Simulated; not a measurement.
# ε₂ of CsSnBr₃: PBE, LDA and r²SCAN compared

CsSnBr₃ in the cubic space group Pm3̄m, a = 5.839 Å. The same cell was run with PBE, LDA and r²SCAN on 4 × 4 × 4 k-points, from independent transitions between the bands. The plot shows ε₂.

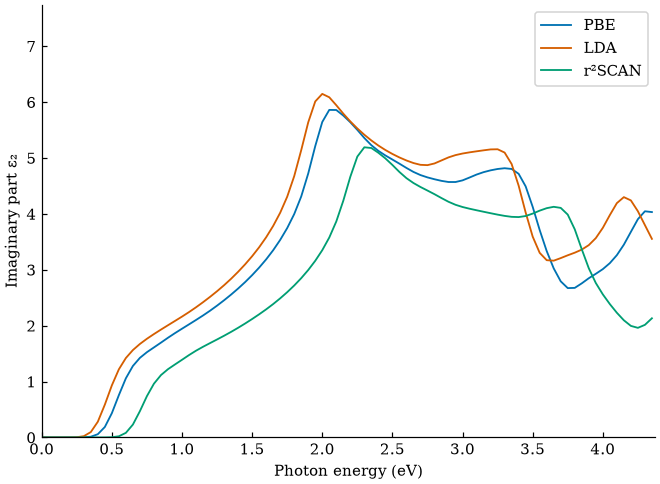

| functional | smallest vertical gap (eV) | ε∞ | one peak of ε₂ (eV) |
| --- | --- | --- | --- |
| PBE | 0.50 | 7.30 | 2.1 |
| LDA | 0.43 | 7.82 | 2.0 |
| r²SCAN | 0.67 | 6.27 | 2.3 |

r²SCAN opens the widest vertical gap, 0.67 eV, 0.24 eV more than LDA, and has the lowest ε∞. Small bumps can be left over from the k-mesh. Excitons are missing, so measured absorption is stronger near its onset. Local fields are left out. All of these functionals as a rule give too small a gap. Spin–orbit coupling, sizeable for Sn, isn't included.

Values given without a source come from calculations.

Measured cost of the runs behind these results (SCF and optical response, CsSnBr3, 5 atoms, k-mesh 4×4×4, dense mesh 4×4×4), all on 4 threads of Intel Xeon Platinum 8488C (Sapphire Rapids), shared host:

| level | cutoff | wall time |
| --- | --- | --- |
| PBE | 420 eV | 13 s |
| LDA | 420 eV | 20 s |
| r2SCAN | 500 eV | 21 s |
